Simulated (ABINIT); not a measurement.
# The band structure of CsSnBr₃

CsSnBr₃ (space group Pm3̄m, No. 221), a = 5.785 Å. The bands below were taken from a PBE calculation by ABINIT (a plane-wave cutoff of 871 eV). Dots are the computed points. Zero is the top of the valence band.

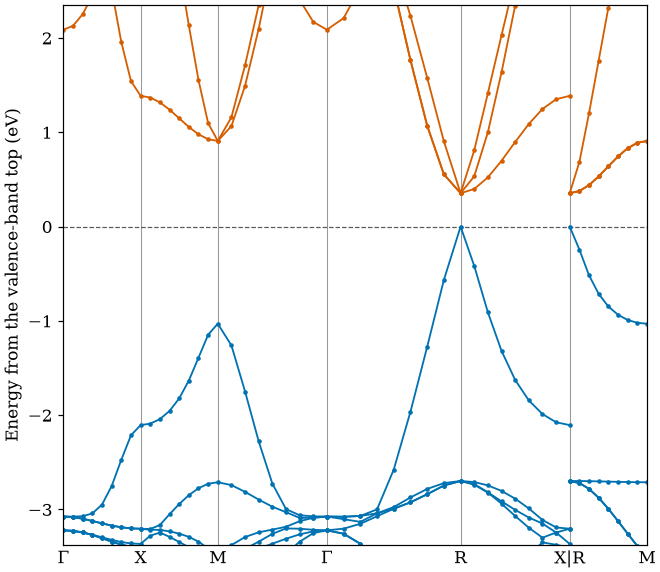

**Where on the path is the highest filled state?** At R.

**Where does the lowest empty state lie?** At R.

**Is the gap on this path direct, and how large is it?** Direct, 0.35 eV.

Spin–orbit coupling is left out; with Sn in the crystal it would split and shift some of these bands, gaps included.

Wall times in the study that this comes from, which may hold more runs than are used here (ABINIT, PBE, CsSnBr3, 5 atoms, cutoff 32 Ha), all on 8 MPI ranks of Arm Neoverse V1, shared host:

| run | k-mesh | wall time |
| --- | --- | --- |
| SCF | 4×4×4 | 42 s |
| bands | – | 78 s |

Each time is that of one step. Some steps read the files of earlier runs, which need not all be listed here.
